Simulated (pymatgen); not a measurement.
# Neutron powder lines of Ta₂Se

Ta₂Se is tetragonal, space group P4/nmm (No. 129). What is shown is a simulation from the crystal structure: neutrons of 2.52 Å, from 0° to 120°, kinematic theory, the atoms at rest. Lines under 0.5 % of the strongest are left out.

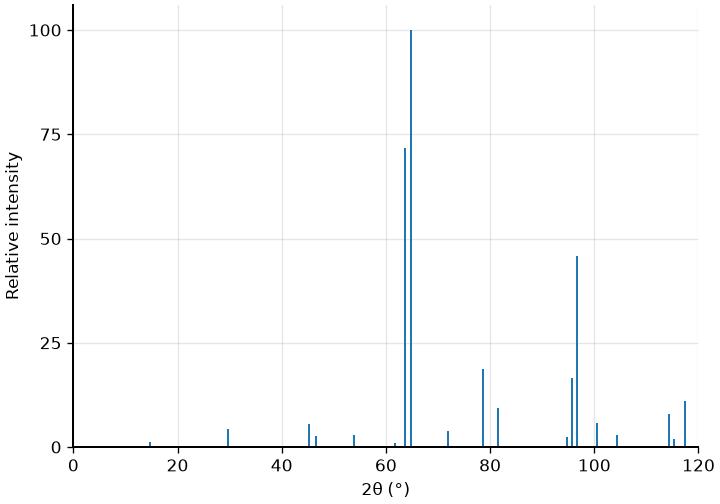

**What d belongs to the highest line, at 2θ = 64.81°?** d = λ / (2 sin θ) = 2.5200 / (2 × sin 32.405°) = 2.351 Å; the planes are (103).

**Where would the line at 96.61° stand with neutrons of 1.15 Å?** The spacing stays at 1.688 Å, so sin θ = 1.15 / (2 × 1.688) = 0.3406 and 2θ = 39.8°.

**(110) stands at 63.74° and (006) at 100.51°. What are a and c of this tetragonal cell?** (110) gives a = d√(h² + k²) = 2.386 × 1.414 = 3.37 Å; (006) gives c = 6d = 6 × 1.639 = 9.83 Å.

Measured cost: 1.7 s on 1 thread of Arm Neoverse V1, shared host (pymatgen, neutron powder pattern, Ta2Se).
